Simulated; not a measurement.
# C₅H₁₁HfNO₂Si: a spread of methods and bases

Aim: run C₅H₁₁HfNO₂Si under a spread of inputs, and see what each costs and gives.

Computed with an electronic-structure code, Gaussian basis. Level: the settings change from run to run.

### 1 The molecule

The structure was relaxed beforehand with PBE0-D4 in a triple-zeta def2 set. Hf takes a core potential in def2 sets; no spin-orbit term is included.

21 atoms, charge 0, spin multiplicity 1.

Atoms are counted from 1 here; the program's logs count them from 0.

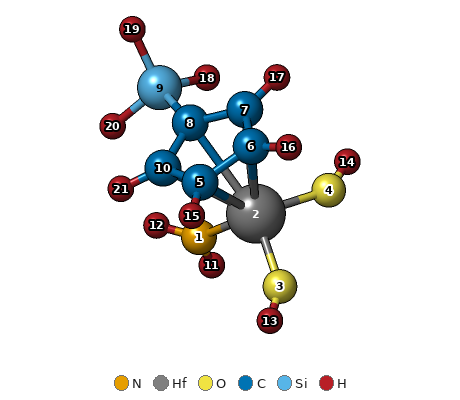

The geometry (colours as in the key); atoms are numbered from 1 in the order of the file.

Coordinates:

```xyz
21
charge 0, multiplicity 1
N     1.32985   -1.09387   -1.39566
Hf   -0.05905    0.40488   -1.22620
O     0.50243    1.83568   -2.41902
O    -1.64507   -0.27100   -2.12853
C     0.42333    1.90336    0.78280
C    -0.98138    1.80078    0.66083
C    -1.34470    0.46890    0.94544
C    -0.17085   -0.27709    1.22251
Si   -0.06637   -2.07757    1.65653
C     0.91968    0.63402    1.12010
H     1.51764   -1.53080   -2.28854
H     1.92406   -1.51667   -0.70092
H     1.14081    2.49712   -2.66460
H    -2.35633   -0.90374   -2.10987
H     1.00987    2.79427    0.61245
H    -1.65586    2.60075    0.38927
H    -2.35130    0.07616    0.92110
H    -1.01114   -2.87508    0.83252
H    -0.41060   -2.29381    3.08885
H     1.32347   -2.55871    1.44135
H     1.96148    0.38244    1.25957
```

### 2 BCCD(T)/def2-mTZVPP

Set apart from the defaults: atoms shaken by 0.03 Å, a grid of angular degree 23, the search for lower states set to off.

in.yaml

```yaml
crystal:
  periodic: [false, false, false]
  atoms:
    - {symbol: N, position_ang: [1.333718, -1.072005, -1.402657]}
    - {symbol: Hf, position_ang: [-0.066289, 0.411694, -1.227194]}
    - {symbol: O, position_ang: [0.561984, 1.822037, -2.403608]}
    - {symbol: O, position_ang: [-1.607967, -0.283176, -2.170411]}
    - {symbol: C, position_ang: [0.421814, 1.871383, 0.797565]}
    - {symbol: C, position_ang: [-0.960545, 1.745575, 0.661621]}
    - {symbol: C, position_ang: [-1.304047, 0.490381, 0.914561]}
    - {symbol: C, position_ang: [-0.216149, -0.284751, 1.187978]}
    - {symbol: Si, position_ang: [-0.017869, -2.040138, 1.674470]}
    - {symbol: C, position_ang: [0.901980, 0.689925, 1.133251]}
    - {symbol: H, position_ang: [1.493414, -1.506945, -2.303891]}
    - {symbol: H, position_ang: [1.963575, -1.481250, -0.696976]}
    - {symbol: H, position_ang: [1.156589, 2.559413, -2.670957]}
    - {symbol: H, position_ang: [-2.302545, -0.889395, -2.121628]}
    - {symbol: H, position_ang: [1.062948, 2.836937, 0.690521]}
    - {symbol: H, position_ang: [-1.643691, 2.610683, 0.410972]}
    - {symbol: H, position_ang: [-2.376554, -0.005567, 0.881654]}
    - {symbol: H, position_ang: [-1.047730, -2.899780, 0.800454]}
    - {symbol: H, position_ang: [-0.412760, -2.313751, 3.116493]}
    - {symbol: H, position_ang: [1.321018, -2.515839, 1.476646]}
    - {symbol: H, position_ang: [1.976793, 0.391860, 1.277012]}
basis:
  gaussian: {orbitals: def2-mTZVPP, final_grid: {core_spheres: 8, valence_spheres: 7, degree: 23}}
hamiltonian: {xc: {name: HF}}
correlation: {method: bccd_t}
scf: {lower_state_search: off}
```

Launch:

```bash
$ dft run in.yaml --threads 4 --pin off --events-out ev --progress --plain --max-ram 63488MiB --backend cuda --devices 0, --max-vram 37GiB
```

What it wrote:

```text
Functional definition: HF
  name "HF"
  cite "Fock, Z. Phys. 61, 126 (1930) doi:10.1007/BF01340294"
  parent pbe
  exchange = exact_x
  correlation = 0
these checks for a lower state are left out or cut short: stability, starts, cluster_reference, orbital_swaps, neighbouring_geometries, increment
2704 factors; integrals over basis functions are off by at most 1.3e-3 eV
mean field evaluation 1: about -20032.2880 eV, gradient 7.5e1 eV
mean field evaluation 2: about -20032.5053 eV, gradient 7.5e1 eV
mean field evaluation 4: about -20043.7285 eV, gradient 5.7e0 eV
mean field evaluation 8: about -20043.8368 eV, gradient 3.7e-1 eV
mean field -20043.83731814 eV, -736.5974352407 hartree, gradient 5.5e-6 eV, S^2 0.000000; 0 other end points of the search recorded, 0 dependent functions left out
13 core orbitals not correlated: weight in the atoms' cores, before any rotation towards them, 1.000 or more for the frozen orbitals, at most 0.000 for the correlated occupied ones
reference -20043.83731814 eV, -736.5974352407 hartree; 32, 32 occupied and 240, 240 virtual orbitals, 2704 factors
second order -46.33520031 eV of doubles, -0.00000000 eV of singles
cycle   1  -45.70994723 eV  change    6.3e-1 eV  update   1.8e-1
cycle   2  -46.87702861 eV  change    -1.2e0 eV  update   6.5e-2
cycle   3  -47.21510879 eV  change   -3.4e-1 eV  update   3.1e-2
cycle   4  -47.20415965 eV  change    1.1e-2 eV  update   9.0e-3
cycle   5  -47.19333268 eV  change    1.1e-2 eV  update   2.9e-3
cycle   6  -47.19401426 eV  change   -6.8e-4 eV  update   1.2e-3
cycle   7  -47.19345367 eV  change    5.6e-4 eV  update   4.5e-4
cycle   8  -47.19291596 eV  change    5.4e-4 eV  update   2.1e-4
cycle   9  -47.19292410 eV  change   -8.1e-6 eV  update   7.3e-5
perturbative correction -2.12153766 eV, -0.0779650709 hartree
Total energy: -20093.15177990 eV, -738.4097082838 hartree
Checks for a lower state left out: stability, starts, cluster_reference, orbital_swaps, neighbouring_geometries, increment
```

Run time: 6.5 s. Hardware: 1 × H100 (card shared with other runs) with 4 threads, shared host.

### 3 B2PLYP/def2-mTZVP

This run has atoms shaken by 0.03 Å, finite nuclei.

in.yaml

```yaml
crystal:
  periodic: [false, false, false]
  atoms:
    - {symbol: N, position_ang: [1.308727, -1.109134, -1.353021]}
    - {symbol: Hf, position_ang: [-0.057983, 0.422339, -1.248882]}
    - {symbol: O, position_ang: [0.542872, 1.797321, -2.429051]}
    - {symbol: O, position_ang: [-1.609480, -0.284541, -2.204766]}
    - {symbol: C, position_ang: [0.393922, 1.913392, 0.780369]}
    - {symbol: C, position_ang: [-0.909917, 1.866769, 0.636492]}
    - {symbol: C, position_ang: [-1.360044, 0.471193, 0.947544]}
    - {symbol: C, position_ang: [-0.176882, -0.292976, 1.246336]}
    - {symbol: Si, position_ang: [-0.095466, -2.080452, 1.628707]}
    - {symbol: C, position_ang: [0.904634, 0.624621, 1.085431]}
    - {symbol: H, position_ang: [1.510816, -1.504444, -2.302222]}
    - {symbol: H, position_ang: [1.897378, -1.498527, -0.678284]}
    - {symbol: H, position_ang: [1.137638, 2.475960, -2.670726]}
    - {symbol: H, position_ang: [-2.385195, -0.895862, -2.106362]}
    - {symbol: H, position_ang: [0.998715, 2.757991, 0.637515]}
    - {symbol: H, position_ang: [-1.641032, 2.592003, 0.416755]}
    - {symbol: H, position_ang: [-2.356944, 0.105458, 0.986247]}
    - {symbol: H, position_ang: [-1.030785, -2.892675, 0.805421]}
    - {symbol: H, position_ang: [-0.361503, -2.297181, 3.038585]}
    - {symbol: H, position_ang: [1.337578, -2.556951, 1.442373]}
    - {symbol: H, position_ang: [1.970288, 0.401832, 1.255289]}
basis:
  gaussian: {orbitals: def2-mTZVP, nuclear_model: gaussian}
hamiltonian: {xc: {name: B2PLYP}}
```

Launch:

```bash
$ dft run in.yaml --threads 4 --pin off --events-out ev --progress --plain --max-ram 63488MiB --backend cpu
```

What it wrote:

```text
Functional definition: B2PLYP
  name "B2PLYP"
  cite "Grimme, J. Chem. Phys. 124, 034108 (2006) doi:10.1063/1.2148954"
  cite "Becke, Phys. Rev. A 38, 3098 (1988) doi:10.1103/PhysRevA.38.3098"
  cite "Lee, Yang & Parr, Phys. Rev. B 37, 785 (1988) doi:10.1103/PhysRevB.37.785"
  parameter a = 0.53
  parameter c = 0.27
  exchange = (1 - a)*b88_x + a*exact_x
  correlation = (1 - c)*lyp_c + c*(mp2_os + mp2_ss)
2437 factors; integrals over basis functions are off by at most 1.1e-3 eV
mean field evaluation 1: about -20088.4384 eV, gradient 1.0e2 eV
mean field evaluation 2: about -20088.6161 eV, gradient 1.0e2 eV
mean field evaluation 4: about -20107.6260 eV, gradient 1.3e1 eV
mean field evaluation 8: about -20107.9604 eV, gradient 1.0e0 eV
mean field evaluation 16: about -20107.9624 eV, gradient 1.8e-4 eV
mean field -20107.96241573 eV, -738.9539891116 hartree, gradient 5.5e-6 eV, S^2 0.000000; 0 other end points of the search recorded, 0 dependent functions left out
13 core orbitals not correlated: weight in the atoms' cores, before any rotation towards them, 1.000 or more for the frozen orbitals, at most 0.000 for the correlated occupied ones
reference -20107.96265133 eV, -738.9539977698 hartree; 32, 32 occupied and 208, 208 virtual orbitals, 2437 factors
second order -54.14018408 eV of doubles, -0.00000000 eV of singles
Total energy: -20122.58050103 eV, -739.4911938381 hartree
```

Wall time 12 s (4 threads, shared host).

### 4 wPBEh/def2-mTZVP

in.yaml

```yaml
crystal:
  periodic: [false, false, false]
  atoms:
    - {symbol: N, position_ang: [1.329849, -1.093873, -1.395662]}
    - {symbol: Hf, position_ang: [-0.059052, 0.404884, -1.226199]}
    - {symbol: O, position_ang: [0.502434, 1.835683, -2.419020]}
    - {symbol: O, position_ang: [-1.645067, -0.271003, -2.128533]}
    - {symbol: C, position_ang: [0.423331, 1.903357, 0.782805]}
    - {symbol: C, position_ang: [-0.981377, 1.800780, 0.660831]}
    - {symbol: C, position_ang: [-1.344702, 0.468900, 0.945445]}
    - {symbol: C, position_ang: [-0.170851, -0.277088, 1.222509]}
    - {symbol: Si, position_ang: [-0.066371, -2.077569, 1.656526]}
    - {symbol: C, position_ang: [0.919684, 0.634022, 1.120103]}
    - {symbol: H, position_ang: [1.517638, -1.530803, -2.288540]}
    - {symbol: H, position_ang: [1.924062, -1.516666, -0.700919]}
    - {symbol: H, position_ang: [1.140815, 2.497117, -2.664601]}
    - {symbol: H, position_ang: [-2.356325, -0.903743, -2.109869]}
    - {symbol: H, position_ang: [1.009868, 2.794266, 0.612453]}
    - {symbol: H, position_ang: [-1.655860, 2.600753, 0.389270]}
    - {symbol: H, position_ang: [-2.351298, 0.076160, 0.921103]}
    - {symbol: H, position_ang: [-1.011137, -2.875085, 0.832517]}
    - {symbol: H, position_ang: [-0.410604, -2.293812, 3.088850]}
    - {symbol: H, position_ang: [1.323467, -2.558707, 1.441347]}
    - {symbol: H, position_ang: [1.961483, 0.382438, 1.259573]}
basis:
  gaussian: {orbitals: def2-mTZVP}
hamiltonian: {xc: {name: wPBEh}}
```

The command is unchanged.

What it wrote:

```text
Functional definition: wPBEh
  name "wPBEh"
  cite "Heyd, Scuseria & Ernzerhof, J. Chem. Phys. 118, 8207 (2003) doi:10.1063/1.1564060"
  cite "Krukau, Vydrov, Izmaylov & Scuseria, J. Chem. Phys. 125, 224106 (2006) doi:10.1063/1.2404663"
  cite "Heyd & Scuseria, J. Chem. Phys. 120, 7274 (2004) doi:10.1063/1.1668634"
  cite "Ernzerhof & Perdew, J. Chem. Phys. 109, 3313 (1998) doi:10.1063/1.476928"
  cite "Perdew, Burke & Ernzerhof, Phys. Rev. Lett. 77, 3865 (1996) doi:10.1103/PhysRevLett.77.3865"
  parent pbe
  parameter a = 0.25
  parameter omega = 0.11/bohr
  exchange = wpbe_x - a*pbe_x_sr(omega) + a*exact_x_sr(omega)
  correlation = pbe_c
2462 factors; their error is unknown
211 factors; integrals over basis functions are off by at most 3.2e-7 eV
mean field evaluation 1: about -20097.6810 eV, gradient 1.2e2 eV
mean field evaluation 2: about -20028.7645 eV, gradient 2.1e2 eV
mean field evaluation 4: about -20125.5480 eV, gradient 1.6e1 eV
mean field evaluation 8: about -20126.1156 eV, gradient 4.0e-1 eV
mean field evaluation 16: about -20126.1853 eV, gradient 4.1e-3 eV
mean field -20126.18528357 eV, -739.6236671528 hartree, gradient 8.5e-5 eV, S^2 0.000000; 0 other end points of the search recorded, 0 dependent functions left out
reference -20126.18534662 eV, -739.6236694697 hartree; 45, 45 occupied and 208, 208 virtual orbitals, 2462 factors
Total energy: -20126.18534662 eV, -739.6236694697 hartree
```

It took 7.5 s on 4 threads, shared host.

### 5 CCSD(T)/def2-SVP

Set apart from the defaults: atoms shaken by 0.08 Å, high accuracy.

in.yaml

```yaml
crystal:
  periodic: [false, false, false]
  atoms:
    - {symbol: N, position_ang: [1.229934, -1.144727, -1.516650]}
    - {symbol: Hf, position_ang: [-0.038382, 0.490995, -1.128835]}
    - {symbol: O, position_ang: [0.553689, 1.868511, -2.282444]}
    - {symbol: O, position_ang: [-1.600545, -0.369972, -2.039953]}
    - {symbol: C, position_ang: [0.530156, 1.984444, 0.651003]}
    - {symbol: C, position_ang: [-0.950402, 1.674052, 0.571956]}
    - {symbol: C, position_ang: [-1.371442, 0.492844, 0.958457]}
    - {symbol: C, position_ang: [-0.173502, -0.281143, 1.328156]}
    - {symbol: Si, position_ang: [0.039504, -2.053278, 1.626877]}
    - {symbol: C, position_ang: [0.778005, 0.640138, 1.075583]}
    - {symbol: H, position_ang: [1.441950, -1.519737, -2.182893]}
    - {symbol: H, position_ang: [2.026575, -1.382148, -0.609756]}
    - {symbol: H, position_ang: [1.140273, 2.402048, -2.600885]}
    - {symbol: H, position_ang: [-2.409999, -0.781681, -1.977134]}
    - {symbol: H, position_ang: [1.000875, 2.919315, 0.568694]}
    - {symbol: H, position_ang: [-1.559307, 2.517751, 0.478580]}
    - {symbol: H, position_ang: [-2.359627, 0.004024, 0.912785]}
    - {symbol: H, position_ang: [-1.173130, -2.899333, 0.961896]}
    - {symbol: H, position_ang: [-0.421325, -2.211309, 3.107785]}
    - {symbol: H, position_ang: [1.115275, -2.467642, 1.445918]}
    - {symbol: H, position_ang: [1.919330, 0.344211, 1.297065]}
basis:
  gaussian: {orbitals: def2-SVP}
hamiltonian: {xc: {name: HF}}
correlation: {method: ccsd_t}
accuracy: high
```

Launch:

```bash
$ dft run in.yaml --threads 4 --pin off --events-out ev --progress --plain --max-ram 63488MiB --backend cuda --devices 0, --max-vram 37GiB
```

What it wrote:

```text
Functional definition: HF
  name "HF"
  cite "Fock, Z. Phys. 61, 126 (1930) doi:10.1007/BF01340294"
  parent pbe
  exchange = exact_x
  correlation = 0
5270 factors; integrals over basis functions are off by at most 9.3e-8 eV
mean field evaluation 1: about -20011.6459 eV, gradient 7.0e1 eV
mean field evaluation 2: about -20011.9250 eV, gradient 7.0e1 eV
mean field evaluation 4: about -20022.7772 eV, gradient 5.7e0 eV
mean field evaluation 8: about -20022.9241 eV, gradient 5.0e-1 eV
mean field evaluation 16: about -20022.9252 eV, gradient 1.8e-8 eV
mean field -20022.92515315 eV, -735.8289273521 hartree, gradient 2.0e-8 eV, S^2 0.000000; 0 other end points of the search recorded, 0 dependent functions left out
13 core orbitals not correlated: weight in the atoms' cores, before any rotation towards them, 1.000 or more for the frozen orbitals, at most 0.000 for the correlated occupied ones
reference -20022.92515315 eV, -735.8289273521 hartree; 32, 32 occupied and 172, 172 virtual orbitals, 5270 factors
second order -42.97050875 eV of doubles, -0.00000000 eV of singles
cycle   1  -42.79362335 eV  change    1.8e-1 eV  update   1.9e-1
cycle   2  -43.98306424 eV  change    -1.2e0 eV  update   6.3e-2
cycle   3  -44.34272192 eV  change   -3.6e-1 eV  update   3.4e-2
cycle   4  -44.33724167 eV  change    5.5e-3 eV  update   9.3e-3
cycle   5  -44.32813897 eV  change    9.1e-3 eV  update   4.4e-3
cycle   6  -44.32953469 eV  change   -1.4e-3 eV  update   1.6e-3
cycle   7  -44.32923330 eV  change    3.0e-4 eV  update   6.3e-4
cycle   8  -44.32873883 eV  change    4.9e-4 eV  update   2.6e-4
cycle   9  -44.32879227 eV  change   -5.3e-5 eV  update   1.0e-4
cycle  10  -44.32890544 eV  change   -1.1e-4 eV  update   4.7e-5
cycle  11  -44.32882301 eV  change    8.2e-5 eV  update   1.9e-5
cycle  12  -44.32883511 eV  change   -1.2e-5 eV  update   8.4e-6
cycle  13  -44.32883909 eV  change   -4.0e-6 eV  update   3.1e-6
cycle  14  -44.32884255 eV  change   -3.5e-6 eV  update   1.4e-6
cycle  15  -44.32884489 eV  change   -2.3e-6 eV  update   5.6e-7
cycle  16  -44.32884494 eV  change   -4.9e-8 eV  update   2.3e-7
cycle  17  -44.32887540 eV  change   -3.0e-5 eV  update   7.7e-7
cycle  18  -44.32887781 eV  change   -2.4e-6 eV  update   2.5e-7
cycle  19  -44.32887910 eV  change   -1.3e-6 eV  update   9.1e-8
cycle  20  -44.32887932 eV  change   -2.2e-7 eV  update   3.7e-8
cycle  21  -44.32887923 eV  change    9.1e-8 eV  update   1.4e-8
cycle  22  -44.32887922 eV  change    1.2e-8 eV  update   6.4e-9
cycle  23  -44.32887923 eV  change   -6.1e-9 eV  update   3.3e-9
perturbative correction -1.67303612 eV, -0.0614829436 hartree
Total energy: -20068.92706850 eV, -737.5194665600 hartree
```

Run time: 11 s. Hardware: 1 × H100 (card shared with other runs) with 4 threads, shared host.

T1 0.015.

### 6 CCSD/def2-SVP

This run has density fitting with def2-universal-jkfit.

in.yaml

```yaml
crystal:
  periodic: [false, false, false]
  atoms:
    - {symbol: N, position_ang: [1.329849, -1.093873, -1.395662]}
    - {symbol: Hf, position_ang: [-0.059052, 0.404884, -1.226199]}
    - {symbol: O, position_ang: [0.502434, 1.835683, -2.419020]}
    - {symbol: O, position_ang: [-1.645067, -0.271003, -2.128533]}
    - {symbol: C, position_ang: [0.423331, 1.903357, 0.782805]}
    - {symbol: C, position_ang: [-0.981377, 1.800780, 0.660831]}
    - {symbol: C, position_ang: [-1.344702, 0.468900, 0.945445]}
    - {symbol: C, position_ang: [-0.170851, -0.277088, 1.222509]}
    - {symbol: Si, position_ang: [-0.066371, -2.077569, 1.656526]}
    - {symbol: C, position_ang: [0.919684, 0.634022, 1.120103]}
    - {symbol: H, position_ang: [1.517638, -1.530803, -2.288540]}
    - {symbol: H, position_ang: [1.924062, -1.516666, -0.700919]}
    - {symbol: H, position_ang: [1.140815, 2.497117, -2.664601]}
    - {symbol: H, position_ang: [-2.356325, -0.903743, -2.109869]}
    - {symbol: H, position_ang: [1.009868, 2.794266, 0.612453]}
    - {symbol: H, position_ang: [-1.655860, 2.600753, 0.389270]}
    - {symbol: H, position_ang: [-2.351298, 0.076160, 0.921103]}
    - {symbol: H, position_ang: [-1.011137, -2.875085, 0.832517]}
    - {symbol: H, position_ang: [-0.410604, -2.293812, 3.088850]}
    - {symbol: H, position_ang: [1.323467, -2.558707, 1.441347]}
    - {symbol: H, position_ang: [1.961483, 0.382438, 1.259573]}
basis:
  gaussian: {orbitals: def2-SVP, fitting: {mean_field: def2-universal-jkfit}}
hamiltonian: {xc: {name: HF}}
correlation: {method: ccsd}
```

The command is unchanged.

What it wrote:

```text
Functional definition: HF
  name "HF"
  cite "Fock, Z. Phys. 61, 126 (1930) doi:10.1007/BF01340294"
  parent pbe
  exchange = exact_x
  correlation = 0
1159 factors; integrals over basis functions are off by at most 3.2e-1 eV
mean field evaluation 1: about -20020.8532 eV, gradient 6.7e1 eV
mean field evaluation 2: about -20027.4740 eV, gradient 4.2e1 eV
mean field evaluation 4: about -20030.7536 eV, gradient 2.0e0 eV
mean field evaluation 8: about -20030.7641 eV, gradient 1.9e-6 eV
mean field -20030.76411580 eV, -736.1170039160 hartree, gradient 1.9e-6 eV, S^2 0.000000; 0 other end points of the search recorded, 0 dependent functions left out
13 core orbitals not correlated: weight in the atoms' cores, before any rotation towards them, 1.000 or more for the frozen orbitals, at most 0.000 for the correlated occupied ones
reference -20030.76411580 eV, -736.1170039160 hartree; 32, 32 occupied and 172, 172 virtual orbitals, 1159 factors
second order -42.63024091 eV of doubles, -0.00000000 eV of singles
cycle   1  -42.55717115 eV  change    7.3e-2 eV  update   1.8e-1
cycle   2  -43.70871746 eV  change    -1.2e0 eV  update   6.0e-2
cycle   3  -44.05030083 eV  change   -3.4e-1 eV  update   3.1e-2
cycle   4  -44.04460629 eV  change    5.7e-3 eV  update   8.0e-3
cycle   5  -44.03777754 eV  change    6.8e-3 eV  update   3.5e-3
cycle   6  -44.03897158 eV  change   -1.2e-3 eV  update   1.1e-3
cycle   7  -44.03856135 eV  change    4.1e-4 eV  update   4.4e-4
cycle   8  -44.03821294 eV  change    3.5e-4 eV  update   1.7e-4
cycle   9  -44.03827119 eV  change   -5.8e-5 eV  update   5.8e-5
cycle  10  -44.03831605 eV  change   -4.5e-5 eV  update   2.7e-5
Total energy: -20074.80243185 eV, -737.7353821807 hartree
```

Run time: 3 s. Hardware: 1 × H100 (card shared with other runs) with 4 threads, shared host.

T1 0.014.

[end of part 1 of 2]

Hardware used for the timed runs behind this: 4 threads (processor not recorded), plus one NVIDIA H100 GPU for 4 of the runs. Some GPUs were shared with other jobs. The program was a development build.
